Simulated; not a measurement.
**Collinear magnetic orders of CaSi3Ir**

A self-consistent run ends on one state, which hangs on the start. Several orders of CaSi3Ir are therefore started and their energies compared.

Method: PBE; plane-wave spin-polarised DFT, collinear, PAW, self-consistent single point; PAW set soft_1.

## (1) Set-up

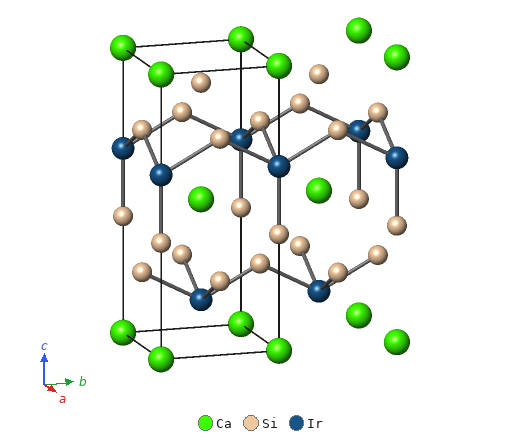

Start, viewed slightly off an axis; calcium green, silicon light orange, iridium blue. 1×2×1 cells are drawn. This picture shows the conventional cell, with its axes. Some periodic images of atoms are drawn too.

Structure file:

```cif
data_structure
_symmetry_space_group_name_H-M 'I4mm'
_symmetry_Int_Tables_number 107
_cell_length_a 4.1890
_cell_length_b 4.1890
_cell_length_c 9.8866
_cell_angle_alpha 90.000
_cell_angle_beta 90.000
_cell_angle_gamma 90.000
_cell_volume 173.49
loop_
_atom_site_label
_atom_site_type_symbol
_atom_site_symmetry_multiplicity
_atom_site_Wyckoff_symbol
_atom_site_fract_x
_atom_site_fract_y
_atom_site_fract_z
_atom_site_occupancy
Ca1 Ca 2 a 0.50000 0.50000 0.49997 1
Si1 Si 2 a 0.00000 0.00000 0.40895 1
Si2 Si 4 b 0.50000 0.00000 0.25904 1
Ir1 Ir 2 a 0.50000 0.50000 0.14712 1
```

## (2) Run 1 (ferro +)

The density is converged from the given moments; the state reached depends on that start.

All moments start parallel, the simplest order.

input.yaml reads:

```yaml
crystal:
  lattice:
    - [-2.0945033, 2.0945033, 4.94328244]
    - [2.0945033, -2.0945033, 4.94328244]
    - [2.0945033, 2.0945033, -4.94328244]
  atoms:
    - { symbol: Ca, position: [0.99997465, 0.99997465, 0.0] }
    - { symbol: Si, position: [0.40895194, 0.40895194, 0.0] }
    - { symbol: Si, position: [0.25904259, 0.75904259, 0.5] }
    - { symbol: Si, position: [0.75904259, 0.25904259, 0.5] }
    - { symbol: Ir, position: [0.64711824, 0.64711824, 0.0], spin: 1.0 }
magnetization:
  spin_polarized: true
kpoints:
  mp_grid: { grid: [10, 10, 10] }
hamiltonian:
  xc: pbe
  pseudopotentials: { kind: paw, paw: { folder: soft_1 } }
scf:
  occupations: { method: fermi_dirac, width: 0.05 }
  lower_state_search: "off"
checkpoint:
  write: ground.run
  compress: false
  write_wavefunctions: false
  write_every: 100000
```

The run is started by

```console
dft run input.yaml --threads 4 --pin off --max-ram 8192MiB --backend cpu --events-out ev --progress --plain --runs-dir out
```

Numbers of over 12 decimals in the logs are rounded to 6 here.

Log:

```text
Engine: dft, x86_64-unknown-linux-gnu
Pseudopotentials: kind: paw
Pseudopotential: Ca, paw, valence charge 10, recommended cutoff 420 eV (normal), soft_1/Ca.paw
Pseudopotential: Si, paw, valence charge 4, recommended cutoff 420 eV (normal), soft_1/Si.paw
Pseudopotential: Ir, paw, valence charge 17, recommended cutoff 420 eV (normal), soft_1/Ir.paw
Functional definition: PBE
  parameter kappa = 0.804
  parameter beta = 0.066725
  exchange = pbe_x(kappa = kappa, mu = beta*pi^2/3)
  correlation = pbe_c(beta = beta)
Crystal: 5 atoms, lattice volume = 86.744 Å³
Basis set: ecut = 420 eV, 1661 PW (Γ)
Bands: 25, of which v1, the nominal top of the filled ones, is band 20 counted from 1 (19 counted from 0)
Symmetry: 8 space group operations
Space group: I4mm (ITA 107), of the structure as read, at distance tolerance 4.4e-5 Å
Magnetic group: BNS 107.227 (UNI 887), of the structure as read, at distance tolerance 4.4e-5 Å
k-points: 102 of 1000 (time reversal used)
Non-local potential: Ca, projectors of the file, l = 0: 3, l = 1: 2, l = 2: 2
Non-local potential: Si, projectors of the file, l = 0: 2, l = 1: 2, l = 2: 1
Non-local potential: Ir, projectors of the file, l = 0: 3, l = 1: 2, l = 2: 2, l = 3: 1
PAW form: soft (Blöchl's): semilocal exchange-correlation on the pseudo side does not see the compensation charge
PAW one-centre angular grid: Ca, 110 points (default); XC on 64 Gauss nodes
PAW one-centre angular grid: Si, 110 points (default); XC on 64 Gauss nodes
PAW one-centre angular grid: Ir, 590 points (default); XC on 64 Gauss nodes
Initial density: superposition of atomic densities (chi_scale 0.1, normalization cell, long waves kept (reshape's long-wave potential 0.00 eV rms))
Starting moments: Σ|m| = 1 μB on 1 of 5 sites
Initial wavefunctions: pseudopotential atomic-orbital guess
Functional: x = pbe(κ = 0.804, μ = 0.219515), c = pbe(β = 0.066725)
SCF iter   1: F=—  HF=-15666.290681 eV  |F-HF|=—  |Δ(HF+E_count)|=         —  Δρ=6.05e-2 (↑6.05e-2 ↓2.95e-2)  dr2=1.21e1  dr2_m=3.25e-1  M=0.182 μB ∫|m|=0.292 μB  β_m=0.30  ethr=3.10e-3  ⟨swp⟩=8.2  Hψ=29031  notcnv=0
preconditioner: auto → Kerker (q_TF=auto, 2.388 Å⁻¹)  [metal: Δε(μ)=0.013 eV  Ē_g=6.440 eV  σ=0.050 eV  W_gap=0.07  n_scr=14 (ndim 8)  ℏωp=19.1 eV  f_vac=0.000  D(μ)=2.02/eV (n_scr^D=10)]
spin=Collinear: Kerker preconditioning applied to the charge; magnetization (m = ρ↑ − ρ↓) channel mixes plain (no charge-response kernel on spin).
SCF iter   2: F=—  HF=-15664.641046 eV  |F-HF|=—  |Δ(HF+E_count)|=    1.65e0  Δρ=2.97e-2 (↑2.97e-2 ↓1.60e-2)  dr2=1.94e0  dr2_m=1.92e-1  M=0.118 μB ∫|m|=0.194 μB  β_m=0.30  ethr=3.10e-3  ⟨swp⟩=3.8  Hψ=12396  notcnv=0  defer=81
SCF iter   3: F=—  HF=-15664.339575 eV  |F-HF|=—  |Δ(HF+E_count)|=   3.01e-1  Δρ=1.53e-2 (↑1.43e-2 ↓1.53e-2)  dr2=4.52e-1  dr2_m=1.11e-1  M=0.079 μB ∫|m|=0.138 μB  β_m=0.30  ethr=3.10e-3  ⟨swp⟩=3.1  Hψ=8512  notcnv=0  defer=85
SCF iter   4: F=—  HF=-15664.251557 eV  |F-HF|=—  |Δ(HF+E_count)|=   8.80e-2  Δρ=1.07e-2 (↑7.56e-3 ↓1.07e-2)  dr2=3.27e-2  dr2_m=6.12e-2  M=0.062 μB ∫|m|=0.108 μB  β_m=0.30  ethr=1.16e-3  ⟨swp⟩=3.4  Hψ=11610  notcnv=0  defer=111
SCF iter   5: F=—  HF=-15664.253766 eV  |F-HF|=—  |Δ(HF+E_count)|=   2.21e-3  Δρ=6.81e-3 (↑6.81e-3 ↓6.67e-3)  dr2=8.27e-3  dr2_m=3.41e-2  M=0.048 μB ∫|m|=0.086 μB  β_m=0.30  ethr=8.38e-5  ⟨swp⟩=2.5  Hψ=8253  notcnv=0  defer=113
SCF iter   6: F=—  HF=-15664.257929 eV  |F-HF|=—  |Δ(HF+E_count)|=   4.16e-3  Δρ=5.19e-3 (↑5.19e-3 ↓4.67e-3)  dr2=1.43e-3  dr2_m=1.92e-2  M=0.036 μB ∫|m|=0.068 μB  β_m=0.30  ethr=2.12e-5  ⟨swp⟩=2.1  Hψ=9084  notcnv=0  defer=113
SCF iter   7: F=—  HF=-15664.260504 eV  |F-HF|=—  |Δ(HF+E_count)|=   2.57e-3  Δρ=3.75e-3 (↑3.67e-3 ↓3.75e-3)  dr2=3.36e-4  dr2_m=1.08e-2  M=0.027 μB ∫|m|=0.054 μB  β_m=0.30  ethr=3.68e-6  ⟨swp⟩=2.1  Hψ=7960  notcnv=0  defer=113
Mixer restart at iter 7: flushing history
spin-set hold released at iteration 7 (site moments contracting): the magnetisation degrees of freedom join the quasi-Newton model from the next iteration; the mixer history was flushed
SCF iter   8: F=—  HF=-15664.262153 eV  |F-HF|=—  |Δ(HF+E_count)|=   1.65e-3  Δρ=2.81e-3 (↑2.77e-3 ↓2.81e-3)  dr2=2.18e-4  dr2_m=6.15e-3  M=0.020 μB ∫|m|=0.042 μB  β_m=0.65  ethr=8.60e-7  ⟨swp⟩=2.0  Hψ=6499  notcnv=0  defer=113
SCF iter   9: F=—  HF=-15664.264500 eV  |F-HF|=—  |Δ(HF+E_count)|=   2.35e-3  Δρ=1.33e-4 (↑1.17e-4 ↓1.33e-4)  dr2=1.75e-5  dr2_m=1.05e-5  M=0.000 μB ∫|m|=0.005 μB  β_m=0.82  ethr=5.58e-7  ⟨swp⟩=3.2  Hψ=10417  notcnv=0  defer=113
SCF iter  10: F=—  HF=-15664.264516 eV  |F-HF|=—  |Δ(HF+E_count)|=   1.67e-5  Δρ=5.34e-5 (↑5.34e-5 ↓3.91e-5)  dr2=6.40e-6  dr2_m=1.08e-6  M=-0.000 μB ∫|m|=0.002 μB  β_m=0.91  ethr=4.49e-8  ⟨swp⟩=2.0  Hψ=7533  notcnv=0  defer=113
SCF iter  11: F=—  HF=-15664.264519 eV  |F-HF|=—  |Δ(HF+E_count)|=   2.12e-6  Δρ=2.65e-5 (↑2.26e-5 ↓2.65e-5)  dr2=3.88e-6  dr2_m=1.40e-8  M=-0.000 μB ∫|m|=0.000 μB  β_m=0.80  ethr=1.64e-8  ⟨swp⟩=2.0  Hψ=8050  notcnv=0  defer=113
SCF iter  12: F=—  HF=-15664.264518 eV  |F-HF|=—  |Δ(HF+E_count)|=   5.15e-7  Δρ=7.86e-6 (↑6.17e-6 ↓7.86e-6)  dr2=2.25e-7  dr2_m=1.94e-8  M=-0.000 μB ∫|m|=0.000 μB  β_m=0.90  ethr=9.95e-9  ⟨swp⟩=2.2  Hψ=6987  notcnv=0  defer=113
iter 13 did not close the SCF: its close was put off for a magnetic moment that had not settled (scf_convergence_deferred on its scf_iter line)
SCF iter  13: F=-15664.264518 eV  HF=-15664.264518 eV  |F-HF|=3.67e-10  |Δ(HF+E_count)|=   1.16e-9  Δρ=1.76e-6 (↑1.68e-6 ↓1.76e-6)  dr2=6.19e-9  dr2_m=1.72e-9  M=0.000 μB ∫|m|=0.000 μB  β_m=0.93  ethr=2.56e-10  ⟨swp⟩=2.0  Hψ=9794  notcnv=0
iter 14 did not close the SCF: its close was put off for a magnetic moment that had not settled (scf_convergence_deferred on its scf_iter line)
SCF iter  14: F=-15664.264518 eV  HF=-15664.264518 eV  |F-HF|=1.31e-10  |Δ(HF+E_count)|=   2.86e-9  Δρ=3.38e-7 (↑3.38e-7 ↓2.83e-7)  dr2=1.09e-10  dr2_m=5.51e-11  M=0.000 μB ∫|m|=0.000 μB  β_m=0.96  ethr=1.59e-11  ⟨swp⟩=1.0  Hψ=13922  notcnv=0
SCF iter  15: F=-15664.264518 eV  HF=-15664.264518 eV  |F-HF|=7.28e-12  |Δ(HF+E_count)|=  1.84e-10  Δρ=5.54e-8 (↑5.54e-8 ↓4.96e-8)  dr2=1.03e-11  dr2_m=5.46e-13  M=0.000 μB ∫|m|=0.000 μB  ethr=1.00e-12  ⟨swp⟩=1.0  Hψ=13254  notcnv=0
WARN: the starting moments were not kept: the SCF closed with an absolute magnetisation of 1.4e-6 μB, where they sum to 1 μB in size (1 site). That is at most 0.1 of that sum. Measured as dr2_m measures the in/out step, that magnetisation stands 1.0e-13 eV from none, at or under the dr2_threshold of 1.0e-7 eV: it is no larger than a step whose dr2_m would equal this threshold. The system may hold no moment; this SCF  [...]
SCF 1 converged in 15 iterations: F = -15664.264518 eV  dr2 = 1.03e-11
  greatest PAW one-centre occupation: 1.000 electrons in one spin orbital (limit 2), on the Ir atom at site 4 (counted from 0), in its partial waves of l = 0
SCF converged after 15 iterations
Magnetization: 0.0000 μB (19.5000 up, 19.5000 down)
Absolute magnetization: 0.0000 μB (∫|ρ↑−ρ↓|, with the PAW one-centre terms)
Spin contamination: 0.0000 ħ² per cell (⟨S²⟩ above its minimum at these occupations)
Per-site moments (μB) at R_I (Å): [(8.389365845703705e-8, 1.277000), (1.9874208815976473e-7, 0.971292), (-8.976700436224326e-8, 0.977145), (-8.97670043712809e-8, 0.977145), (5.865690526183357e-8, 0.971292)]
Free energy (F): -15664.264518 eV
Harris-Foulkes:  -15664.264518 eV  (|F-HF|=7.28e-12)
Internal energy: -15664.247280 eV  (E = F + TS)
E sigma→0 (E₀):  -15664.255899 eV
Entropy (-TS):   -0.017238 eV (-3.448 meV/atom)
Fermi energy:    11.561494 eV
--- Per-component energies (eV) ---
  E_band       = -338.911180
  E_kinetic    = 922.978190
  E_local      = -2964.578811  (includes V_loc(G=0)·N_el)
  E_nonlocal   = 346.248743
  E_hartree    = 1138.913325
  E_xc         = -531.627163
  E_vxc        = -564.254788  (∫ρ·V_xc dr)
  E_paw        = -11664.590062  (= ΣΔE_a)
  E_vpaw       = -357.131702  (= ΣTr[D̂ρ^β])
  E_aug_tail   = 0.000470  (compensation charges beyond the density's cutoff)
  E_ewald      = -2911.591972
  E_smearing   = -0.017238  (= −TS)
  E_closure    = -0.000000  (closes the sum)
  Σ components = -15664.264518   (vs F -15664.264518, Δ=0.00e0)
```

It took 12 s on 4 threads of Intel Xeon Platinum 8488C (Sapphire Rapids), shared host; peak memory 0.69 GiB.

In the SCF lines HF is the Harris–Foulkes energy and dr2 the Hartree energy of the density residual, in eV; the loop may stop once dr2 is under the threshold and the program's other checks hold. Hψ counts applications of the Hamiltonian.

The site moment vanishes on all atoms.

The run ends non-magnetic by the rule used here (no moment over 0.15 μB; the largest is 0.000).

## (3) Start 2: antiferro q=(0,1/2,0) +−

Wavevectors q are in fractions of the reciprocal vectors of the first cell as typed.

Now an order with opposed moments, at the same cutoff and smearing.

The cell is doubled to 10 atoms to hold this order.

input.yaml, the sections that differ from step 2:

```yaml
crystal:
  lattice:
    - [-2.0945033, 2.0945033, 4.94328244]
    - [4.1890066, -4.1890066, 9.88656488]
    - [2.0945033, 2.0945033, -4.94328244]
  atoms:
    - { symbol: Ca, position: [0.99997465, 0.499987325, 0.0] }
    - { symbol: Ca, position: [0.99997465, 0.999987325, 0.0] }
    - { symbol: Si, position: [0.40895194, 0.20447597, 0.0] }
    - { symbol: Si, position: [0.40895194, 0.70447597, 0.0] }
    - { symbol: Si, position: [0.25904259, 0.379521295, 0.5] }
    - { symbol: Si, position: [0.25904259, 0.879521295, 0.5] }
    - { symbol: Si, position: [0.75904259, 0.129521295, 0.5] }
    - { symbol: Si, position: [0.75904259, 0.629521295, 0.5] }
    - { symbol: Ir, position: [0.64711824, 0.32355912, 0.0], spin: 1.0 }
    - { symbol: Ir, position: [0.64711824, 0.82355912, 0.0], spin: -1.0 }
kpoints:
  mp_grid: { grid: [10, 5, 10] }
output:
  write_density: true
  write_potential: true
  elf: true
  volumetric_format: npy
# magnetization, hamiltonian, scf, checkpoint: as in step 2
```

Log:

```text
[...]
Crystal: 10 atoms, lattice volume = 173.487 Å³
Basis set: ecut = 420 eV, 3357 PW (Γ)
Bands: 50, of which v1, the nominal top of the filled ones, is band 39 counted from 1 (38 counted from 0)
Symmetry: 2 space group operations
[...]
k-points: 141 of 500 (time reversal used)
[...]
Starting moments: Σ|m| = 2 μB on 2 of 10 sites
Starting magnetic order: antiferromagnet; a translation exchanges its spin sublattices: spin-degenerate at every k-point
[...]
SCF iter   1: F=—  HF=-31332.580120 eV  |F-HF|=—  |Δ(HF+E_count)|=         —  Δρ=4.78e-2 (↑4.78e-2 ↓4.78e-2)  dr2=2.44e1  dr2_m=6.55e-1  M=0.000 μB ∫|m|=0.559 μB  β_m=0.30  ethr=3.10e-3  ⟨swp⟩=9.2  Hψ=35713  notcnv=0  defer=35
[...]
SCF iter  15: F=-31328.529036 eV  HF=-31328.529036 eV  |F-HF|=7.28e-12  |Δ(HF+E_count)|=  5.38e-10  Δρ=5.41e-8 (↑5.41e-8 ↓5.41e-8)  dr2=1.64e-11  dr2_m=1.69e-12  M=0.000 μB ∫|m|=0.000 μB  ethr=1.00e-12  ⟨swp⟩=1.0  Hψ=17504  notcnv=0
[...]
SCF 1 converged in 15 iterations: F = -31328.529036 eV  dr2 = 1.64e-11
[...]
SCF converged after 15 iterations
Magnetization: 0.0000 μB (39.0000 up, 39.0000 down)
Absolute magnetization: 0.0000 μB (∫|ρ↑−ρ↓|, with the PAW one-centre terms)
[...]
Per-site moments (μB) at R_I (Å): [(-3.50880803578576e-8, 1.277000), (3.5088080357857605e-8, 1.277000), (9.285801920105826e-8, 0.971292), (-9.285801920105829e-8, 0.971292), (-6.315173106576431e-8, 0.977145), (6.315173106576427e-8, 0.977145), (-9.385472899392184e-8, 0.977145), (9.385472899392177e-8, 0.977145), (-1.910941953602301e-7, 0.971292), (1.9109419536023017e-7, 0.971292)]
Free energy (F): -31328.529036 eV
[...]
Internal energy: -31328.494561 eV  (E = F + TS)
E sigma→0 (E₀):  -31328.511798 eV
Entropy (-TS):   -0.034475 eV (-3.448 meV/atom)
Fermi energy:    11.561494 eV
[...]
--- Band table (eV; the first three rows and the last of 282) ---
  k-point 0 ↑: bands = [... 35 lower, 10.4149, 10.4149, 10.8179, 11.6079, 12.1788, 12.1788, 12.3678, 12.4658, ... 7 higher]
  k-point 1 ↑: bands = [... 35 lower, 10.5445, 10.6677, 11.0986, 11.4613, 11.5914, 11.8955, 12.5006, 12.9689, ... 7 higher]
  k-point 2 ↑: bands = [... 35 lower, 10.0542, 10.6923, 10.9712, 10.9836, 11.7435, 12.2305, 12.8468, 13.9818, ... 7 higher]
  k-point 140 ↓: bands = [... 35 lower, 10.2513, 11.0848, 11.9830, 12.4676, 12.6855, 13.2795, 13.5885, 13.7674, ... 7 higher]
```

Wall time 35 s (4 threads); peak memory 1.6 GiB.

The site moment vanishes on all atoms.

The run ends non-magnetic by the rule used here (no moment over 0.15 μB; the largest is 0.000).

## (4) Run 3 (antiferro q=(1/2,1/2,1/2) +−)

A self-consistent run from these starting moments shows which magnetic state they lead to.

The cell is doubled to 10 atoms to hold this order.

This run holds the same structure in another cell (a 5.763 → 11.526 Å, b 11.526 → 9.887 Å, c 5.763 → 4.189 Å, α 137.4 → 90.0°, β 137.4 → 68.7°, γ 61.9 → 30.9°).

input.yaml, the sections that differ from step 3:

```yaml
crystal:
  lattice:
    - [-4.1890066, 4.1890066, 9.88656488]
    - [0.0, 0.0, 9.88656488]
    - [0.0, 4.1890066, 0.0]
  atoms:
    - { symbol: Ca, position: [0.0, 0.99997465, 0.0] }
    - { symbol: Ca, position: [0.5, 0.99997465, 0.0] }
    - { symbol: Si, position: [0.0, 0.40895194, 0.0] }
    - { symbol: Si, position: [0.5, 0.40895194, 0.0] }
    - { symbol: Si, position: [0.5, 0.75904259, 0.5] }
    - { symbol: Si, position: [0.0, 0.75904259, 0.5] }
    - { symbol: Si, position: [0.0, 0.25904259, 0.5] }
    - { symbol: Si, position: [0.5, 0.25904259, 0.5] }
    - { symbol: Ir, position: [0.0, 0.64711824, 0.0], spin: 1.0 }
    - { symbol: Ir, position: [0.5, 0.64711824, 0.0], spin: -1.0 }
kpoints:
  mp_grid: { grid: [5, 10, 10] }
# magnetization, hamiltonian, scf, checkpoint: as in step 3
# output: removed
```

Log:

```text
[...]
Free energy (F): -31328.529029 eV
[...]
Internal energy: -31328.494553 eV  (E = F + TS)
E sigma→0 (E₀):  -31328.511791 eV
Entropy (-TS):   -0.034475 eV (-3.448 meV/atom)
Fermi energy:    11.561491 eV
[...]
[key lines of the parts left out:]
SCF converged after 15 iterations
Magnetization: 0.0000 μB (39.0000 up, 39.0000 down)
```

Wall time 13 s (4 threads); peak memory 0.96 GiB.

The site moment vanishes on all atoms.

The run ends non-magnetic by the rule used here (no moment over 0.15 μB; the largest is 0.000).

## (5) Run 4 (antiferro q=(0,0,1/2) +−)

This order needs a doubled cell of 10 atoms.

This run holds the same structure in another cell (a 11.526 → 5.763 Å, b 9.887 → 5.763 Å, c 4.189 → 11.526 Å, α 90.0 → 137.4°, β 68.7 → 137.4°, γ 30.9 → 61.9°).

input.yaml, the sections that differ from step 4:

```yaml
crystal:
  lattice:
    - [-2.0945033, 2.0945033, 4.94328244]
    - [2.0945033, -2.0945033, 4.94328244]
    - [4.1890066, 4.1890066, -9.88656488]
  atoms:
    - { symbol: Ca, position: [0.99997465, 0.99997465, 0.0] }
    - { symbol: Ca, position: [0.99997465, 0.99997465, 0.5] }
    - { symbol: Si, position: [0.40895194, 0.40895194, 0.0] }
    - { symbol: Si, position: [0.40895194, 0.40895194, 0.5] }
    - { symbol: Si, position: [0.25904259, 0.75904259, 0.25] }
    - { symbol: Si, position: [0.25904259, 0.75904259, 0.75] }
    - { symbol: Si, position: [0.75904259, 0.25904259, 0.25] }
    - { symbol: Si, position: [0.75904259, 0.25904259, 0.75] }
    - { symbol: Ir, position: [0.64711824, 0.64711824, 0.0], spin: 1.0 }
    - { symbol: Ir, position: [0.64711824, 0.64711824, 0.5], spin: -1.0 }
kpoints:
  mp_grid: { grid: [10, 10, 5] }
# magnetization, hamiltonian, scf, checkpoint: as in step 4
```

Log:

```text
[...]
Crystal: 10 atoms, lattice volume = 173.487 Å³
Basis set: ecut = 420 eV, 3387 PW (Γ)
Bands: 50, of which v1, the nominal top of the filled ones, is band 39 counted from 1 (38 counted from 0)
Symmetry: 4 space group operations
[...]
k-points: 93 of 500 (time reversal used)
[...]
Starting moments: Σ|m| = 2 μB on 2 of 10 sites
[...]
Free energy (F): -31328.529036 eV
[...]
Internal energy: -31328.494561 eV  (E = F + TS)
E sigma→0 (E₀):  -31328.511798 eV
Entropy (-TS):   -0.034475 eV (-3.448 meV/atom)
Fermi energy:    11.561494 eV
[...]
[key lines of the parts left out:]
SCF converged after 15 iterations
Magnetization: 0.0000 μB (39.0000 up, 39.0000 down)
```

Run time: 17 s. Hardware: 4 threads; peak memory 1.2 GiB; 67 s of CPU time.

The run ends non-magnetic by the rule used here (no moment over 0.15 μB; the largest is 0.000).

## (6) Outcome

```
lowest state found        : non-magnetic
starts that kept a moment : 0 of 4
```

None of the 4 starts keeps a moment, so these runs find no magnetism at this level; orders in larger cells may still exist. The runs' energies spread over under 0.001 meV an atom.

Caveats: Only free energies at a smearing of 0.05 eV are compared; with states at the Fermi level the differences shift at zero width. Only 1 distinct end states were reached, which is no proof of the ground state: further patterns and wavevectors are not in the ranking. The cell is a computed entry of a database, at its computed volume; whether it is the phase that this substance takes at low temperature was not checked, so the results belong to this structure alone. The program's own search for lower states was off in the run that this rests on.

[Logs and program files are shortened in this print: banners, set-up blocks, solver, clock and traceback lines can be left out without a mark of their own.]

[Logs are printed without paths, hosts, clocks, repeated set-up lines and the standing remarks that a program may print on its own settings, such as how far it seeks lower states.]

[Hosts, paths, dates, database ids (printed as entryN), source tags and the programs' standing remarks are cut or masked in the printed files.]

[Where a cell is said to come from a database of computed structures, the database is the Materials Project.]
